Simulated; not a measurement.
## V_O-V_Sr in SrO (Fm-3m), charge 0

Aim: the structure, spin and electronic states of V_O-V_Sr in SrO (Fm-3m) with charge 0. The model is a cell of 54 host atoms with 1 O and 1 Sr taken out.

Main program and level: unnamed code; plane-wave PAW DFT, r2SCAN; relaxation and single points of a defect supercell.

### 1. The structure

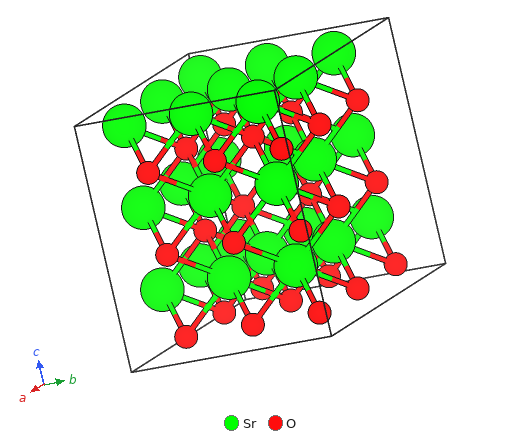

The cell as given, slightly off an axis (strontium green, oxygen red).

The cell holds 52 atoms: 26 Sr and 26 O. Its edges and angles: a = 10.947 Å, b = 10.947 Å, c = 10.947 Å, α = 60.0°, β = 60.0°, γ = 60.0°. It derives from SrO (space group Fm-3m). Nearest the centre at fractional (0.583, 0.583, 0.417): O33 at 2.88 Å, O45 at 2.88 Å, Sr30 at 2.88 Å, Sr42 at 2.88 Å, O35 at 2.88 Å, O47 at 2.88 Å, Sr44 at 2.88 Å, Sr32 at 2.88 Å.

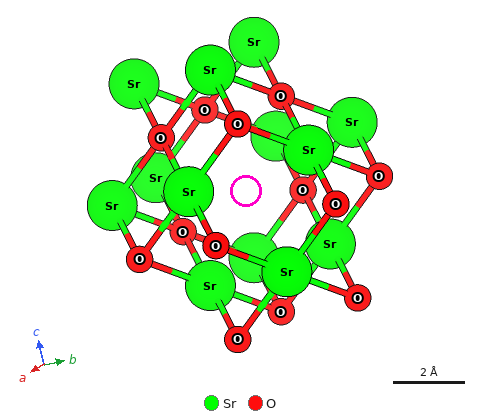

The atoms within 5 Å of the centre. A ring marks the centre wherever it is empty.

The host's dielectric constants go in as inputs: 3.86 for the electrons alone, 21.43 with the ions, computed on the host (DFPT, PBEsol, on the r2SCAN cell), and a cell off the functional's own equilibrium shifts the ionic part.

The cell's shortest repeat is 10.9 Å.

### 2. Relaxing the atoms, r2SCAN

Random displacements of about 0.05 Å break the site symmetry at the start, so that the relaxation can reach a distorted minimum if there is one. Forces are taken at one point at (¼, ¼, ¼).

Input file q0.relax/input.yaml:

```yaml
crystal:
  lattice:
    - [0.0, 7.74040792, 7.74040792]
    - [7.74040792, 0.0, 7.74040792]
    - [7.74040792, 7.74040792, 0.0]
  atoms:
    - { symbol: Sr, position: [0.16666667, 0.16666667, 0.16666667] }
    - { symbol: O, position: [0.0, 0.0, 0.0] }
    - { symbol: Sr, position: [0.16666667, 0.16666667, 0.5] }
    - { symbol: O, position: [0.0, 0.0, 0.33333333] }
    - { symbol: Sr, position: [0.16666667, 0.16666667, 0.83333333] }
    - { symbol: O, position: [0.0, 0.0, 0.66666667] }
    - { symbol: Sr, position: [0.16666667, 0.5, 0.16666667] }
    - { symbol: O, position: [0.0, 0.33333333, 0.0] }
    - { symbol: Sr, position: [0.16666667, 0.5, 0.5] }
    - { symbol: O, position: [0.0, 0.33333333, 0.33333333] }
    - { symbol: Sr, position: [0.16666667, 0.5, 0.83333333] }
    - { symbol: O, position: [0.0, 0.33333333, 0.66666667] }
    - { symbol: Sr, position: [0.16666667, 0.83333333, 0.16666667] }
    - { symbol: O, position: [0.0, 0.66666667, 0.0] }
    - { symbol: Sr, position: [0.16666667, 0.83333333, 0.5] }
    - { symbol: O, position: [0.0, 0.66666667, 0.33333333] }
    - { symbol: Sr, position: [0.16666667, 0.83333333, 0.83333333] }
    - { symbol: O, position: [0.0, 0.66666667, 0.66666667] }
    - { symbol: Sr, position: [0.5, 0.16666667, 0.16666667] }
    - { symbol: O, position: [0.33333333, 0.0, 0.0] }
    - { symbol: Sr, position: [0.5, 0.16666667, 0.5] }
    - { symbol: O, position: [0.33333333, 0.0, 0.33333333] }
    - { symbol: Sr, position: [0.5, 0.16666667, 0.83333333] }
    - { symbol: O, position: [0.33333333, 0.0, 0.66666667] }
    - { symbol: Sr, position: [0.5, 0.5, 0.16666667] }
    - { symbol: O, position: [0.33333333, 0.33333333, 0.0] }
    - { symbol: O, position: [0.33333333, 0.33333333, 0.33333333] }
    - { symbol: Sr, position: [0.5, 0.5, 0.83333333] }
    - { symbol: O, position: [0.33333333, 0.33333333, 0.66666667] }
    - { symbol: Sr, position: [0.5, 0.83333333, 0.16666667] }
    - { symbol: O, position: [0.33333333, 0.66666667, 0.0] }
    - { symbol: Sr, position: [0.5, 0.83333333, 0.5] }
    - { symbol: O, position: [0.33333333, 0.66666667, 0.33333333] }
    - { symbol: Sr, position: [0.5, 0.83333333, 0.83333333] }
    - { symbol: O, position: [0.33333333, 0.66666667, 0.66666667] }
    - { symbol: Sr, position: [0.83333333, 0.16666667, 0.16666667] }
    - { symbol: O, position: [0.66666667, 0.0, 0.0] }
    - { symbol: Sr, position: [0.83333333, 0.16666667, 0.5] }
    - { symbol: O, position: [0.66666667, 0.0, 0.33333333] }
    - { symbol: Sr, position: [0.83333333, 0.16666667, 0.83333333] }
    - { symbol: O, position: [0.66666667, 0.0, 0.66666667] }
    - { symbol: Sr, position: [0.83333333, 0.5, 0.16666667] }
    - { symbol: O, position: [0.66666667, 0.33333333, 0.0] }
    - { symbol: Sr, position: [0.83333333, 0.5, 0.5] }
    - { symbol: O, position: [0.66666667, 0.33333333, 0.33333333] }
    - { symbol: Sr, position: [0.83333333, 0.5, 0.83333333] }
    - { symbol: O, position: [0.66666667, 0.33333333, 0.66666667] }
    - { symbol: Sr, position: [0.83333333, 0.83333333, 0.16666667] }
    - { symbol: O, position: [0.66666667, 0.66666667, 0.0] }
    - { symbol: Sr, position: [0.83333333, 0.83333333, 0.5] }
    - { symbol: Sr, position: [0.83333333, 0.83333333, 0.83333333] }
    - { symbol: O, position: [0.66666667, 0.66666667, 0.66666667] }
  host:
    repeats: [3, 3, 3]
    atoms:
      - { symbol: Sr, position: [0.5, 0.5, 0.5] }
      - { symbol: O, position: [0.0, 0.0, 0.0] }
basis:
  ecutwfc: 500
  xc_grid: 2
hamiltonian:
  xc: r2scan
  pseudopotentials: { kind: paw, paw: { folder: soft_1 } }
kpoints:
  mp_grid: { grid: [1, 1, 1], shift: [0.25, 0.25, 0.25] }
scf:
  occupations: { method: fixed }
  max_iter: 80
output:
  forces: true
  charged_corrections:
    epsilon: 3.86
    static_epsilon: 21.43
    defect_position: [0.583333, 0.583333, 0.416667]
relax:
  f_tol: 0.02
  max_steps: 80
  random_displacement: { amplitude: 0.05, seed: 6486 }
checkpoint:
  write: "../q0.relax.run"
  compress: false
  write_wavefunctions: true
  write_every: 100000
```

Run with:

```bash
$ dft run input.yaml --threads 4 --pin off --max-ram 15073MiB --backend cpu --events-out ev --progress --plain --runs-dir out
```

Numbers of over 12 decimals in the logs are rounded to 6 here.

The program printed:

```text
[... repeated set-up lines and file paths are left out, and long positions are rounded to six places ...]
Engine: dft, aarch64-unknown-linux-gnu
Pseudopotentials: kind: paw
Pseudopotential: Sr, paw, valence charge 10, recommended cutoff 500 eV (meta_gga), soft_1/Sr.paw
Pseudopotential: O, paw, valence charge 6, recommended cutoff 500 eV (meta_gga), soft_1/O.paw
Functional definition: r2SCAN
  parameter k0 = 0.174
  parameter k1 = 0.065
  parameter a1 = 4.9479
  exchange = r2scan_x(k0 = k0, k1 = k1, a1 = a1)
  correlation = r2scan_c
Crystal: 52 atoms, lattice volume = 927.516 Å³
Basis set: ecut = 500 eV, 23505 PW (Γ), exchange–correlation on 160×160×160 points (8 copies of the dense FFT grid, shifted against one another)
Bands: 260, of which v1, the nominal top of the filled ones, is band 208 counted from 1 (207 counted from 0)
Symmetry: 1 space group operations
k-points: 1
Non-local potential: Sr, projectors of the file, l = 0: 3, l = 1: 2, l = 2: 2
Non-local potential: O, projectors of the file, l = 0: 2, l = 1: 2, l = 2: 1
PAW form: soft (Blöchl's): semilocal exchange-correlation on the pseudo side does not see the compensation charge
PAW frozen core: Sr, regenerated for the run's functional (the file was generated under x = pbe(κ = 0.804, μ = 0.219515), c = pbe(β = 0.066725))
PAW frozen core: O, regenerated for the run's functional (the file was generated under x = pbe(κ = 0.804, μ = 0.219515), c = pbe(β = 0.066725))
PAW one-centre angular grid: Sr, 302 points (default); XC on 160 Gauss nodes
PAW one-centre angular grid: O, 302 points (default); XC on 160 Gauss nodes
Initial density: superposition of atomic densities (chi_scale 0.1, normalization cell, long waves kept (reshape's long-wave potential 0.27 eV rms))
Initial wavefunctions: pseudopotential atomic-orbital guess
Functional: x = r2scan, c = r2scan; τ floored in thin density (d = 2e-4 eV/Å³)
SCF iter   1: F=—  HF=-107299.461527 eV  |F-HF|=—  |Δ(HF+E_count)|=         —  Δρ=7.49e-2  dr2=4.37e1  dr2_τ=1.85e0  ethr=3.10e-3  ⟨swp⟩=14.0  Hψ=2084  notcnv=0  defer=50
preconditioner: auto → Resta (q_TF=auto, 2.387 Å⁻¹)  ε∞=3.1  [insulator: Δε(μ)=0.500 eV  Ē_g=15.889 eV  n_scr=180 (ndim 8)  ℏωp=23.3 eV  f_vac=0.002  ε∞_Penn≈3.1]
SCF iter   2: F=—  HF=-107297.731279 eV  |F-HF|=—  |Δ(HF+E_count)|=    1.73e0  Δρ=3.18e-2  dr2=1.29e1  dr2_τ=1.53e0  ethr=3.10e-3  ⟨swp⟩=4.0  Hψ=686  notcnv=0  defer=50
SCF iter   3: F=—  HF=-107296.883703 eV  |F-HF|=—  |Δ(HF+E_count)|=   8.48e-1  Δρ=1.63e-2  dr2=3.04e0  dr2_τ=1.45e-1  ethr=3.10e-3  ⟨swp⟩=4.0  Hψ=332  notcnv=0  defer=48
SCF iter   4: F=—  HF=-107297.651529 eV  |F-HF|=—  |Δ(HF+E_count)|=   7.68e-1  Δρ=5.66e-3  dr2=2.80e-1  dr2_τ=3.18e-2  ethr=7.30e-4  ⟨swp⟩=5.0  Hψ=382  notcnv=0  defer=50
SCF iter   5: F=—  HF=-107297.662450 eV  |F-HF|=—  |Δ(HF+E_count)|=   1.09e-2  Δρ=3.23e-3  dr2=1.02e-1  dr2_τ=1.02e-2  ethr=6.73e-5  ⟨swp⟩=5.0  Hψ=448  notcnv=0  defer=50
SCF iter   6: F=—  HF=-107297.651340 eV  |F-HF|=—  |Δ(HF+E_count)|=   1.11e-2  Δρ=6.43e-4  dr2=4.80e-3  dr2_τ=3.46e-4  ethr=2.45e-5  ⟨swp⟩=4.0  Hψ=299  notcnv=0  defer=50
SCF iter   7: F=—  HF=-107297.655054 eV  |F-HF|=—  |Δ(HF+E_count)|=   3.71e-3  Δρ=4.85e-4  dr2=2.11e-3  dr2_τ=1.93e-4  ethr=1.15e-6  ⟨swp⟩=3.0  Hψ=441  notcnv=0  defer=50
SCF iter   8: F=—  HF=-107297.654879 eV  |F-HF|=—  |Δ(HF+E_count)|=   1.75e-4  Δρ=1.61e-4  dr2=3.00e-4  dr2_τ=2.60e-5  ethr=5.08e-7  ⟨swp⟩=3.0  Hψ=381  notcnv=0  defer=50
SCF iter   9: F=—  HF=-107297.654888 eV  |F-HF|=—  |Δ(HF+E_count)|=   8.90e-6  Δρ=4.62e-5  dr2=2.83e-5  dr2_τ=1.57e-6  ethr=7.22e-8  ⟨swp⟩=2.0  Hψ=373  notcnv=0  defer=50
SCF iter  10: F=—  HF=-107297.654895 eV  |F-HF|=—  |Δ(HF+E_count)|=   6.42e-6  Δρ=4.46e-5  dr2=1.72e-5  dr2_τ=1.66e-6  ethr=2.40e-9  ⟨swp⟩=6.0  Hψ=966  notcnv=0
SCF iter  11: F=-107297.654892 eV  HF=-107297.654892 eV  |F-HF|=1.69e-7  |Δ(HF+E_count)|=   2.46e-6  Δρ=1.09e-5  dr2=1.03e-6  dr2_τ=1.18e-7  ethr=2.40e-9  ⟨swp⟩=4.0  Hψ=927  notcnv=0
SCF 1 converged in 11 iterations: F = -107297.654892 eV  dr2 = 1.03e-6
  greatest PAW one-centre occupation: 0.989 electrons in one spin orbital (limit 2), on the Sr atom at site 16 (counted from 0), in its partial waves of l = 0
relax step   1: F+E_penalty+E_count = -107297.65489194 eV  Δ(F+E_penalty+E_count) = +0.000e0 eV  max|allowed force component| = 2.194e0 eV/Å  Δτ_max = 0.0000 Å  (11 SCF iters, dr2 threshold 1.00e-5 eV, accepted)
[... the SCF cycles and remarks between the steps are left out from here to the last step ...]
relax step   2: F+E_penalty+E_count = -107299.93696234 eV  Δ(F+E_penalty+E_count) = -2.282e0 eV  max|allowed force component| = 6.990e-1 eV/Å  Δτ_max = 0.1983 Å  (7 SCF iters, dr2 threshold 1.00e-4 eV, accepted)
relax step   3: F+E_penalty+E_count = -107300.29912605 eV  Δ(F+E_penalty+E_count) = -3.622e-1 eV  max|allowed force component| = 1.114e-1 eV/Å  Δτ_max = 0.1302 Å  (6 SCF iters, dr2 threshold 3.05e-5 eV, accepted)
relax step   4: F+E_penalty+E_count = -107300.30442647 eV  Δ(F+E_penalty+E_count) = -5.300e-3 eV  max|allowed force component| = 1.008e-2 eV/Å  Δτ_max = 0.0185 Å  (6 SCF iters, dr2 threshold 7.76e-7 eV, accepted)
iter 1 solved again at ethr=4.19e-11 eV; its pass at ethr=3.10e-3 eV (dr2=1.74e-7 eV) is discarded
SCF iter   1: F=—  HF=-107300.304426 eV  |F-HF|=—  |Δ(HF+E_count)|=         —  Δρ=4.78e-6  dr2=1.74e-7  dr2_τ=1.73e-8  ethr=4.19e-11  ⟨swp⟩=1.0  Hψ=661  notcnv=0  defer=48
SCF iter   2: F=-107300.304427 eV  HF=-107300.304427 eV  |F-HF|=2.03e-8  |Δ(HF+E_count)|=   2.01e-8  Δρ=2.13e-6  dr2=4.14e-8  dr2_τ=5.91e-9  ethr=2.40e-11  ⟨swp⟩=3.0  Hψ=908  notcnv=0
SCF 5 converged in 2 iterations: F = -107300.304427 eV  dr2 = 4.14e-8
relax step   5: F+E_penalty+E_count = -107300.30442653 eV  Δ(F+E_penalty+E_count) = -6.094e-8 eV  max|allowed force component| = 1.003e-2 eV/Å  Δτ_max = 0.0000 Å  (2 SCF iters, accepted)
NSCF: frozen V_eff on 1 k-points
the band table was solved once a step of the walk had ended and its energy, with any forces and stress, was formed, with the checks that follow a solve (1385 applications of the Hamiltonian). They found nothing against the state; [...]
iter 1 solved again at ethr=1.00e-11 eV; its pass at ethr=3.10e-3 eV (dr2=4.17e-8 eV) is discarded
SCF iter   1: F=—  HF=-107300.304427 eV  |F-HF|=—  |Δ(HF+E_count)|=         —  Δρ=2.13e-6  dr2=4.16e-8  dr2_τ=5.93e-9  ethr=1.00e-11  ⟨swp⟩=1.0  Hψ=721  notcnv=0
SCF iter   2: F=-107300.304427 eV  HF=-107300.304427 eV  |F-HF|=1.24e-8  |Δ(HF+E_count)|=   1.63e-8  Δρ=1.21e-6  dr2=1.71e-8  dr2_τ=1.03e-9  ethr=9.99e-12  ⟨swp⟩=4.0  Hψ=697  notcnv=0
SCF 6 converged in 2 iterations: F = -107300.304427 eV  dr2 = 1.71e-8
NSCF: frozen V_eff on 1 k-points
the band table was solved once a step of the walk had ended and its energy, with any forces and stress, was formed, with the checks that follow a solve (922 applications of the Hamiltonian). They found nothing against the state; [...]
SCF converged after 2 iterations
Free energy (F): -107300.304427 eV
Harris-Foulkes:  -107300.304427 eV  (|F-HF|=1.24e-8)
Internal energy: -107300.304427 eV  (E = F + TS)
E sigma→0 (E₀):  -107300.304427 eV
Fermi energy:    7.258565 eV
--- Per-component energies (eV) ---
  E_band       = -2030.776486
  E_kinetic    = 10546.459122
  E_local      = -25037.703252  (includes V_loc(G=0)·N_el)
  E_nonlocal   = 7390.003546
  E_hartree    = 7059.305916
  E_xc         = -6189.236486
  E_vxc        = -7171.135314  (∫ρ·V_xc dr)
  E_paw        = -74783.633859  (= ΣΔE_a)
  E_vpaw       = -2289.111705  (= ΣTr[D̂ρ^β])
  E_aug_tail   = 0.006946  (compensation charges beyond the density's cutoff)
  E_vtau       = 412.093248  (kinetic-family band-sum trace: ∫τ·v_τ [+ j·A + Jᵃ·Aᵃ] dr)
  E_ewald      = -26280.878947
  E_core_change = -4.627410  (= ΣΔE_core)
  E_smearing   = -0.000000  (= −TS)
  E_closure    = 0.000000  (closes the sum)
  Σ components = -107300.304427   (vs F -107300.304427, Δ=0.00e0)
--- Forces (eV/Å), atoms counted from 1 ---
  atom   1  Sr     0.00012787     0.00056697     0.00196087
  atom   2  O      0.00074849     0.00002203    -0.00243162
  [... 22 atoms left out ...]
  atom  25  Sr     0.00402441     0.00321109     0.00165585
  [... 3 atoms left out ...]
  atom  29  O      0.00053963    -0.00077438     0.00132243
  atom  30  Sr     0.00003901    -0.00228417    -0.00299234
  [... 1 atom left out ...]
  atom  32  Sr     0.00229213     0.00078807    -0.00278876
  atom  33  O     -0.00102917     0.00032945    -0.00106888
  [... 1 atom left out ...]
  atom  35  O     -0.00080117    -0.00013386    -0.00182529
  [... 6 atoms left out ...]
  atom  42  Sr    -0.00373984     0.00028152    -0.00137263
  [... 1 atom left out ...]
  atom  44  Sr    -0.00048748     0.00390636    -0.00288960
  atom  45  O     -0.00049997    -0.00118267    -0.00043215
  [... 1 atom left out ...]
  atom  47  O      0.00069981    -0.00006246    -0.00117669
  [... 5 atoms left out ...]
  max |Σ_I F_I| component: 7.63e-3 eV/Å
--- Band table (eV) ---
  k-point 0: bands = ["-26.5277", "-26.5017", "-26.4973", "-26.4946", [... 252 left out ...] "14.9559", "15.0574", "15.1192", "15.1357"]
--- Relaxed structure (5 steps of the walk, 5 accepted, 0 SCFs on fresh bases) ---
  F+E_penalty+E_count = -107300.30442653 eV   max|allowed force component| = 1.003e-2 eV/Å
  atoms:
    - { symbol: Sr, position: [0.166658, 0.166071, 0.167010] }
    - { symbol: O, position: [-0.003510, -0.004116, 0.004081] }
    [... 22 atoms left out ...]
    - { symbol: Sr, position: [0.500740, 0.500136, 0.173329] }
    [... 3 atoms left out ...]
    - { symbol: O, position: [0.319582, 0.318966, 0.680934] }
    - { symbol: Sr, position: [0.485587, 0.842784, 0.157286] }
    [... 1 atom left out ...]
    - { symbol: Sr, position: [0.485544, 0.842757, 0.514980] }
    - { symbol: O, position: [0.322786, 0.682447, 0.317496] }
    [... 1 atom left out ...]
    - { symbol: O, position: [0.322806, 0.682413, 0.677767] }
    [... 6 atoms left out ...]
    - { symbol: Sr, position: [0.843344, 0.484968, 0.157346] }
    [... 1 atom left out ...]
    - { symbol: Sr, position: [0.843346, 0.484926, 0.514995] }
    - { symbol: O, position: [0.683022, 0.322168, 0.317547] }
    [... 1 atom left out ...]
    - { symbol: O, position: [0.683019, 0.322177, 0.677762] }
    [... 5 atoms left out ...]
```

Wall time 1.9 min (4 threads of Arm Neoverse V2, shared host); peak memory 2.1 GiB; 7.1 min of CPU time.

Relaxation path:

```tsv
step	energy less that of the first step (eV)	largest force component (eV/Å)
1	0.0000	2.1942
2	-2.2821	0.6990
3	-2.6442	0.1114
4	-2.6495	0.0101
5	-2.6495	0.0100
```

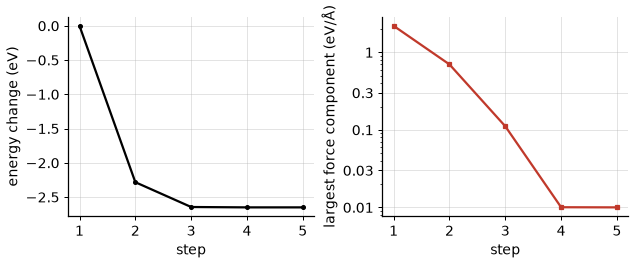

Energy and largest force along the relaxation.

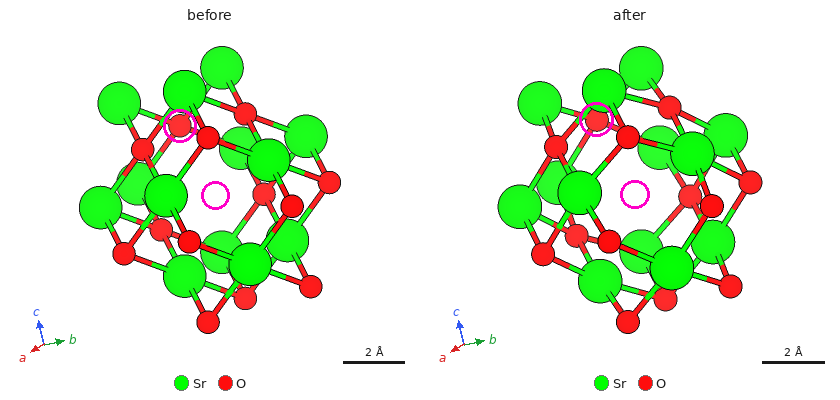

Before and after: the atoms that start within 5 Å of the centre. O29, which moves most, is ringed if it is among them. A ring with no atom in it marks the empty centre.

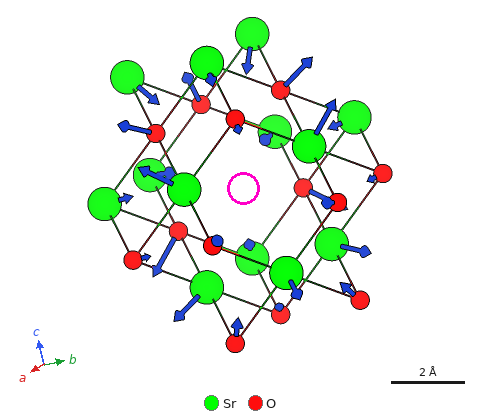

Displacements in the relaxation from the typed sites near the centre, exaggerated, the mean shift taken out; the longest in the cell stands for 0.22 Å. A ring marks the centre wherever it is empty.

The atoms that moved most (Å, from the sites as typed, ahead of the random displacement, the mean shift of all atoms taken out):

```tsv
atom	dx	dy	dz	length
O29	-0.001	0.000	-0.216	0.216
O33	0.000	-0.209	0.042	0.213
O45	-0.208	0.000	0.042	0.212
O35	0.208	0.000	0.042	0.212
O47	0.000	0.208	0.042	0.212
Sr32	0.189	0.000	-0.037	0.193
Sr44	0.000	0.189	-0.038	0.193
Sr30	0.001	-0.189	-0.037	0.192
```

The largest force component ends at 0.0100 eV/Å, within the tolerance of 0.02 eV/Å. The energy fell by 2.65 eV, counted from the randomly displaced start.

The atoms nearest to the centre after the run:

```tsv
atom	distance (Å)
Sr30	3.034
Sr42	3.038
Sr32	3.039
Sr44	3.043
O33	3.052
O35	3.055
O45	3.056
O47	3.060
```

(Continued in part 2 of 2.)

[Logs are printed without paths, hosts, clocks, repeated set-up lines and the standing remarks that a program may print on its own settings, such as how far it seeks lower states.]

[Hosts, paths, dates, database ids (printed as entryN), source tags and the programs' standing remarks are cut or masked in the printed files.]

[A defect's name tells the site on which it was built; relaxed atoms can leave that site.]

[For some hosts the program warned that the k-mesh of the response run may be too coarse for force constants and the static dielectric constant; such warnings are not shown here.]
